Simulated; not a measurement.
**Sr2Nb2O7 (Cmc2_1): G0W0 under other settings**

A base run on Sr2Nb2O7 (Cmc2_1), then changed inputs.

Main program and level: unnamed code; G0W0 on LDA, plane waves, PAW.

## (1) The structure

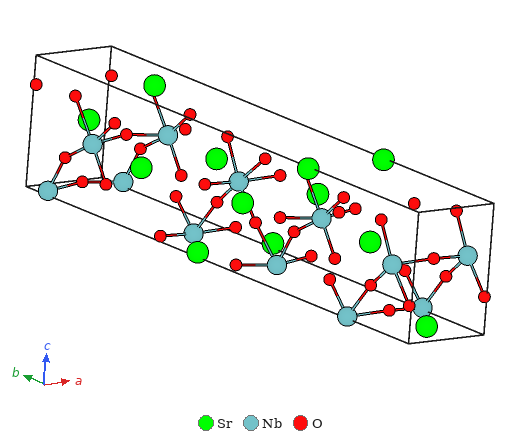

The starting structure, seen slightly off an axis (strontium green, niobium teal, oxygen red). This picture shows the conventional cell, with its axes. Some periodic images of atoms are drawn too.

Geometry: measured cell, ions relaxed with LDA. The runs that relaxed it are not among those shown. The default PAW set here is soft_2. Its files were made with PBE.

## (2) The base run: 4×4×2 mesh, 891 empty bands, screening to 120 eV

Now the one-shot GW correction: screening in the RPA, then the self-energy of the levels asked for.

Contents of input.yaml:

```yaml
crystal:
  lattice:
    - [1.9665, -13.363, 0.0]
    - [1.9665, 13.363, 0.0]
    - [0.0, 0.0, 5.683]
  atoms:
    - { symbol: Sr, position: [0.5521877735, 0.4478122265, 0.5350979701] }
    - { symbol: Sr, position: [0.4478122265, 0.5521877735, 0.0350979701] }
    - { symbol: Sr, position: [0.2884570159, 0.7115429841, 0.4875494494] }
    - { symbol: Sr, position: [0.7115429841, 0.2884570159, 0.9875494494] }
    - { symbol: Nb, position: [0.1606484813, 0.8393515187, 0.5150898079] }
    - { symbol: Nb, position: [0.8393515187, 0.1606484813, 0.0150898079] }
    - { symbol: Nb, position: [0.9434264842, 0.0565735158, 0.5349215033] }
    - { symbol: Nb, position: [0.0565735158, 0.9434264842, 0.0349215033] }
    - { symbol: O, position: [0.0935471133, 0.9064528867, 0.3315407553] }
    - { symbol: O, position: [0.9064528867, 0.0935471133, 0.8315407553] }
    - { symbol: O, position: [0.2020724294, 0.7979275706, 0.2582045411] }
    - { symbol: O, position: [0.7979275706, 0.2020724294, 0.7582045411] }
    - { symbol: O, position: [0.5473132226, 0.4526867774, 0.0581390819] }
    - { symbol: O, position: [0.4526867774, 0.5473132226, 0.5581390819] }
    - { symbol: O, position: [0.9940311537, 0.0059688463, 0.2826369759] }
    - { symbol: O, position: [0.0059688463, 0.9940311537, 0.7826369759] }
    - { symbol: O, position: [0.8925161746, 0.1074838254, 0.3171551388] }
    - { symbol: O, position: [0.1074838254, 0.8925161746, 0.8171551388] }
    - { symbol: O, position: [0.3501854685, 0.6498145315, 0.0412420124] }
    - { symbol: O, position: [0.6498145315, 0.3501854685, 0.5412420124] }
    - { symbol: O, position: [0.7875113644, 0.2124886356, 0.234822764] }
    - { symbol: O, position: [0.2124886356, 0.7875113644, 0.734822764] }
kpoints:
  mp_grid: { grid: [4, 4, 2] }
hamiltonian:
  xc: lda
scf:
  occupations: { method: fixed }
gw:
  n_empty_bands: 891
  ecut_chi: 120.0
  qp_bands: [v4, c4]
  qp_kpoints: band_edges
  screening: { model: contour_deformation }
```

Command:

```bash
dft run input.yaml --threads 24 --pin off --max-ram 82944MiB --backend cuda --events-out ev --progress --plain --runs-dir out --devices 1 --max-vram 78GiB
```

Numbers of over 12 decimals in the logs are rounded to 6 here.

Log:

```text
GPUs: using 1 of 1 available (devices: 1).
Engine: dft, aarch64-unknown-linux-gnu
Pseudopotentials: kind: paw
Pseudopotential: Sr, paw, valence charge 10, recommended cutoff 420 eV (normal), Sr.paw
Pseudopotential: Nb, paw, valence charge 13, recommended cutoff 420 eV (normal), Nb.paw
Pseudopotential: O, paw, valence charge 6, recommended cutoff 420 eV (normal), O.paw
Functional definition: SPW92
  exchange = slater_x
  correlation = pw_c
[...]
Crystal: 22 atoms, lattice volume = 298.680 Å³
Basis set: ecut = 420 eV, 5889 PW (Γ)
Bands: 110, of which v1, the nominal top of the filled ones, is band 88 counted from 1 (87 counted from 0)
Symmetry: 4 space group operations
Space group: Cmc21 (ITA 36), of the structure as read, at distance tolerance 6.7e-5 Å
k-points: 14 of 32
Non-local potential: Sr, projectors of the file, l = 0: 3, l = 1: 2, l = 2: 2
Non-local potential: Nb, projectors of the file, l = 0: 3, l = 1: 2, l = 2: 2, l = 3: 1
Non-local potential: O, projectors of the file, l = 0: 2, l = 1: 2, l = 2: 1
PAW form: soft (Blöchl's): semilocal exchange-correlation on the pseudo side does not see the compensation charge
PAW frozen core: Sr, regenerated for the run's functional, and the local potential with it (the file was generated under x = pbe(κ = 0.804, μ = 0.219515), c = pbe(β = 0.066725))
PAW frozen core: Nb, regenerated for the run's functional, and the local potential with it (the file was generated under x = pbe(κ = 0.804, μ = 0.219515), c = pbe(β = 0.066725))
PAW frozen core: O, regenerated for the run's functional, and the local potential with it (the file was generated under x = pbe(κ = 0.804, μ = 0.219515), c = pbe(β = 0.066725))
PAW one-centre angular grid: Sr, 110 points (default); XC on 64 Gauss nodes
PAW one-centre angular grid: Nb, 590 points (default); XC on 64 Gauss nodes
PAW one-centre angular grid: O, 110 points (default); XC on 64 Gauss nodes
Initial density: superposition of atomic densities (neutral atoms: chi_scale 0, normalization atom), corrected by the library's trained network
Initial wavefunctions: pseudopotential atomic-orbital guess
[...]
Functional: x = slater, c = lda
SCF iter   1: F=—  HF=-39353.000056 eV  |F-HF|=—  |Δ(HF+E_count)|=         —  Δρ=1.81e-2  dr2=1.01e0  ethr=1.77e-3  ⟨swp⟩=5.0  Hψ=6099  notcnv=0  defer=276
preconditioner: auto → Resta (q_TF=auto, 2.498 Å⁻¹)  ε∞=4.9  [insulator: Δε(μ)=2.431 eV  Ē_g=12.688 eV  n_scr=78 (ndim 8)  ℏωp=25.1 eV  f_vac=0.063  ε∞_Penn≈4.9]
SCF iter   2: F=—  HF=-39352.818269 eV  |F-HF|=—  |Δ(HF+E_count)|=   1.82e-1  Δρ=7.47e-3  dr2=1.34e-1  ethr=5.74e-4  ⟨swp⟩=2.1  Hψ=2437  notcnv=0  defer=274
SCF iter   3: F=—  HF=-39352.790860 eV  |F-HF|=—  |Δ(HF+E_count)|=   2.74e-2  Δρ=2.59e-3  dr2=1.88e-2  ethr=7.60e-5  ⟨swp⟩=2.0  Hψ=2201  notcnv=0  defer=280
SCF iter   4: F=—  HF=-39352.786490 eV  |F-HF|=—  |Δ(HF+E_count)|=   4.37e-3  Δρ=1.37e-3  dr2=5.20e-3  ethr=1.07e-5  ⟨swp⟩=2.8  Hψ=1965  notcnv=0  defer=280
SCF iter   5: F=—  HF=-39352.785456 eV  |F-HF|=—  |Δ(HF+E_count)|=   1.03e-3  Δρ=2.85e-4  dr2=2.65e-4  ethr=2.95e-6  ⟨swp⟩=2.0  Hψ=2200  notcnv=0  defer=280
SCF iter   6: F=—  HF=-39352.785454 eV  |F-HF|=—  |Δ(HF+E_count)|=   2.19e-6  Δρ=1.23e-4  dr2=6.75e-5  ethr=1.50e-7  ⟨swp⟩=2.1  Hψ=2417  notcnv=0  defer=271
[...]
SCF iter   9: F=—  HF=-39352.785446 eV  |F-HF|=—  |Δ(HF+E_count)|=   7.60e-8  Δρ=1.08e-5  dr2=4.02e-7  ethr=1.76e-9  ⟨swp⟩=2.0  Hψ=2021  notcnv=0  defer=239
SCF iter  10: F=—  HF=-39352.785446 eV  |F-HF|=—  |Δ(HF+E_count)|=   2.28e-8  Δρ=6.70e-6  dr2=1.41e-7  ethr=5.68e-11  ⟨swp⟩=15.4  Hψ=7922  notcnv=0
SCF iter  11: F=-39352.785446 eV  HF=-39352.785446 eV  |F-HF|=5.81e-9  |Δ(HF+E_count)|=   2.24e-9  Δρ=2.25e-6  dr2=1.81e-8  ethr=5.68e-11  ⟨swp⟩=2.0  Hψ=2828  notcnv=0
SCF 1 converged in 11 iterations: F = -39352.785446 eV  dr2 = 1.81e-8
[...]
NSCF: frozen V_eff on 14 k-points
[...]
SCF converged after 11 iterations
[...]
6    92     12.6719   -14.0741    -5.2846   -20.7575  0.7618    14.1075    14.0707  root
     7    85      7.8714   -25.6446     4.5019   -20.7719  0.7361     7.4983     7.5005  root
     7    86      7.8714   -25.6446     4.5019   -20.7719  0.7361     7.4983     7.5005  root
     7    87      8.0333   -25.7319     4.5242   -20.8714  0.7364     7.6952     7.6970  root
     7    88      8.0333   -25.7319     4.5242   -20.8714  0.7364     7.6952     7.6970  root
     7    89     12.4450   -14.5022    -4.9243   -20.8310  0.7682    13.8813    13.8495  root
     7    90     12.4450   -14.5022    -4.9243   -20.8310  0.7682    13.8813    13.8495  root
     7    91     12.7458   -14.8157    -5.2215   -21.4243  0.7543    14.1718    14.1329  root
[...]
13    89     11.0974   -13.9813    -4.5561   -19.8136  0.7793    12.3942    12.3735  root
    13    90     11.0974   -13.9813    -4.5561   -19.8136  0.7793    12.3942    12.3735  root
    13    91     11.7062   -13.9543    -4.7051   -19.9979  0.7760    13.0700    13.0447  root
    13    92     11.7062   -13.9543    -4.7051   -19.9979  0.7760    13.0700    13.0447  root
```

Run time: 83 s. Hardware: 1 × NVIDIA GB200 (shared by 2 runs) with 24 threads of Arm Neoverse V2, shared host; peak memory 4.4 GiB.

This step gave:

| Property | Result |
| --- | --- |
| bands summed | 979 |
| RPA ε∞ on this mesh (eigenvalues) | 4.400, 4.863, 4.890 |
| plane waves in the screening matrix | 887 |
| q-points in the mesh | 32 |
| G0W0 gap on the mesh | 4.253 eV |
| k of the valence top | 0, -0.5, 0 |
| k of the conduction bottom | 0, 0, 0 |
| starting gap on the mesh | 2.652 eV |
| Z at the valence top | 0.7369 |
| Z at the conduction bottom | 0.7864 |
| least direct G0W0 gap on the computed points | 4.392 eV |

The gap on the mesh goes from 2.65 eV to 4.25 eV, a correction of +1.60 eV. Between the two edge states, bare exchange in place of the xc potential would open the gap by 10.68 eV, and correlation takes back 9.07 eV.

## (3) Variant: other PAW set

input.yaml, as its differences from that of step 2:

```diff
@@ -32,2 +32,3 @@
   xc: lda
+  pseudopotentials: { kind: paw, source: jth }
 scf:
@@ -35,4 +36,4 @@
 gw:
-  n_empty_bands: 891
-  ecut_chi: 120.0
+  n_empty_bands: 678
+  ecut_chi: 100
   qp_bands: [v4, c4]
```

Log:

```text
Warning: <dir> the checks of this Sr dataset prove no rule for summing its radial tables, as where they were carried onto another mesh than they were made on, and Gregory's rule is taken, under which a leading mesh point left out moves its sums only by what lay on the interval it spanned. That does not make them correct, and they differ from Quantum ESPRESSO's on this file; a re-export a fraction of a mesh step off can move them. hamiltonian.pseudopotentials.radial_quadrature: simpson_from_first_knot sums it by `pw.x`'s rule; on a PAW file no value gives `pw.x`'s numbers. What more to know: hamiltonian.pseudopotentials.radial_quadrature, in the input reference
Warning: <dir> the checks of this Nb dataset prove no rule for summing its radial tables, as where they were carried onto another mesh than they were made on, and Gregory's rule is taken, under which a leading mesh point left out moves its sums only by what lay on the interval it spanned. That does not make them correct, and they differ from Quantum ESPRESSO's on this file; a re-export a fraction of a mesh step off can move them. hamiltonian.pseudopotentials.radial_quadrature: simpson_from_first_knot sums it by `pw.x`'s rule; on a PAW file no value gives `pw.x`'s numbers. What more to know: hamiltonian.pseudopotentials.radial_quadrature, in the input reference
[...]
GPUs: using 1 of 1 available (devices: 1).
[...]
Crystal: 22 atoms, lattice volume = 298.680 Å³
Basis set: ecut = 1380 eV, 34717 PW (Γ)
Bands: 110, of which v1, the nominal top of the filled ones, is band 88 counted from 1 (87 counted from 0)
[... 1 set-up line as in the run before ...]
[...]
k-points: 14 of 32
[...]
SCF iter   1: F=—  HF=-39311.076776 eV  |F-HF|=—  |Δ(HF+E_count)|=         —  Δρ=7.60e-2  dr2=2.90e1  ethr=3.10e-3  ⟨swp⟩=5.2  Hψ=6355  notcnv=0  defer=252
[...]
SCF iter   2: F=—  HF=-39304.462654 eV  |F-HF|=—  |Δ(HF+E_count)|=    6.61e0  Δρ=4.23e-2  dr2=4.16e0  ethr=3.10e-3  ⟨swp⟩=3.0  Hψ=2864  notcnv=0  defer=263
[...]
SCF 1 converged in 13 iterations: F = -39303.010687 eV  dr2 = 4.71e-8
[...]
SCF converged after 13 iterations
[...]
6    92     12.5953   -14.0776    -5.0058   -20.7680  0.7649    14.3364    14.2799  root
     7    85      7.7989   -25.6457     4.6117   -20.7802  0.7381     7.5440     7.5451  root
     7    86      7.7989   -25.6457     4.6117   -20.7802  0.7381     7.5440     7.5451  root
     7    87      7.9629   -25.7384     4.6378   -20.8820  0.7384     7.7435     7.7443  root
     7    88      7.9629   -25.7384     4.6378   -20.8820  0.7384     7.7435     7.7443  root
     7    89     12.3676   -14.5039    -4.6452   -20.8398  0.7713    14.1076    14.0584  root
     7    90     12.3676   -14.5039    -4.6452   -20.8398  0.7713    14.1076    14.0584  root
     7    91     12.6708   -14.8224    -4.9409   -21.4368  0.7575    14.4035    14.3443  root
[...]
13    89     11.0162   -13.9782    -4.2933   -19.8215  0.7822    12.5984    12.5663  root
    13    90     11.0162   -13.9782    -4.2933   -19.8215  0.7822    12.5984    12.5663  root
    13    91     11.6266   -13.9515    -4.4453   -20.0063  0.7789    13.2747    13.2362  root
    13    92     11.6266   -13.9515    -4.4453   -20.0063  0.7789    13.2747    13.2362  root
```

It took 2.6 min on 1 × NVIDIA GB200 (shared by 2 runs) with 24 threads; peak memory 13 GiB; 7.8 min of CPU time.

The G0W0 gap on the mesh is 4.393 eV.

Against the base:

| setting | base | variant |
| --- | --- | --- |
| files | default PAW | JTH PAW |
| empty bands | 891 | 678 |
| screening cutoff (eV) | 120.0 | 100 |

| quantity | variant | base |
| --- | --- | --- |
| starting gap on the mesh | 2.640 | 2.652 |
| G0W0 gap on the mesh | 4.393 | 4.253 |
| least direct G0W0 gap on the computed points | 4.535 | 4.392 |
| Z at the valence top | 0.739 | 0.737 |
| Z at the conduction bottom | 0.789 | 0.786 |

## (4) Results

| Item | Value |
| --- | --- |
| base | 4.25 eV, 83 s |
| other PAW set | 4.39 eV, 2.6 min |

What this shows: Other PAW set: the gap moves by +0.14 eV (the plane-wave cutoff goes from 420 to 1380 eV). The variant differs from the base in files, empty bands and screening cutoff together, so the change can't be laid to one of them. All runs here use a coarse mesh and modest cutoffs; they test settings and are not final values. The 4×4×2 mesh is coarse for this cell (its supercell is 11 Å along the shortest edge). The RPA ε∞ on it, from the LDA start, is 4.40, 4.86 and 4.89; such meshes misread the long-range screening, most where the gap is narrow. The many-body steps are scalar-relativistic: spin-orbit coupling is not in them.

[Paths, hosts, dates, memory and timing lines, banners, echoed tables and standing remarks are left out of the program output.]

[Logs are printed without paths, hosts, clocks, repeated set-up lines and the standing remarks that a program may print on its own settings, such as how far it seeks lower states.]

[Runs of the session that timed out or met a known fault of the program may be left out.]

[Cells called generated may have been cut or substituted from an entry of the Crystallography Open Database or the Materials Project.]

[Hosts, paths, dates, database ids (printed as entryN), source tags and the programs' standing remarks are cut or masked in the printed files.]
